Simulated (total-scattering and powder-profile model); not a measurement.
# Small-angle scattering by a nanoparticle of Cs₂Se

A sphere 2.4 nm across, with 142 atoms, was cut from crystalline Cs₂Se, and its scattering of neutrons was summed over all pairs of atoms. It lies in vacuum.

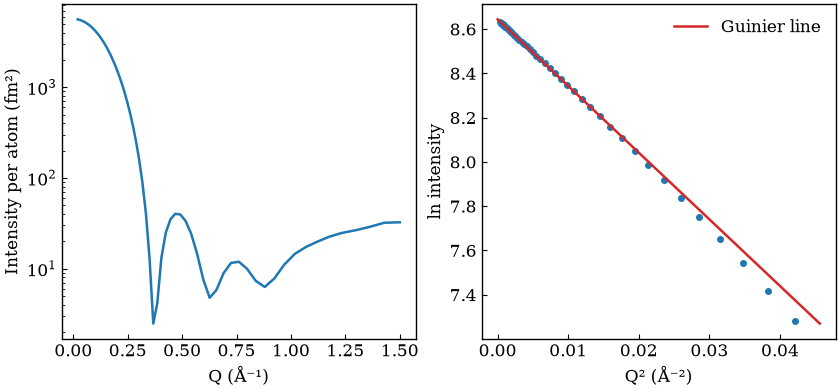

At small Q the intensity follows exp(−Q²R_g²/3). The slope of ln I against Q² is −30.1 Å², so R_g = √(3 × 30.1) = 9.5 Å; the atoms' positions give 9.4 Å. For a smooth sphere R_g = √(3/5) R, 9.3 Å for the radius of 12 Å. The first minimum, at 0.37 Å⁻¹, tells the size too: a sphere has it where QR = 4.49, so R = 12.1 Å. The structure is taken as given: this run doesn't tell whether it is the form that the compound takes at room conditions.

Unless a measurement is named, the values are calculated.
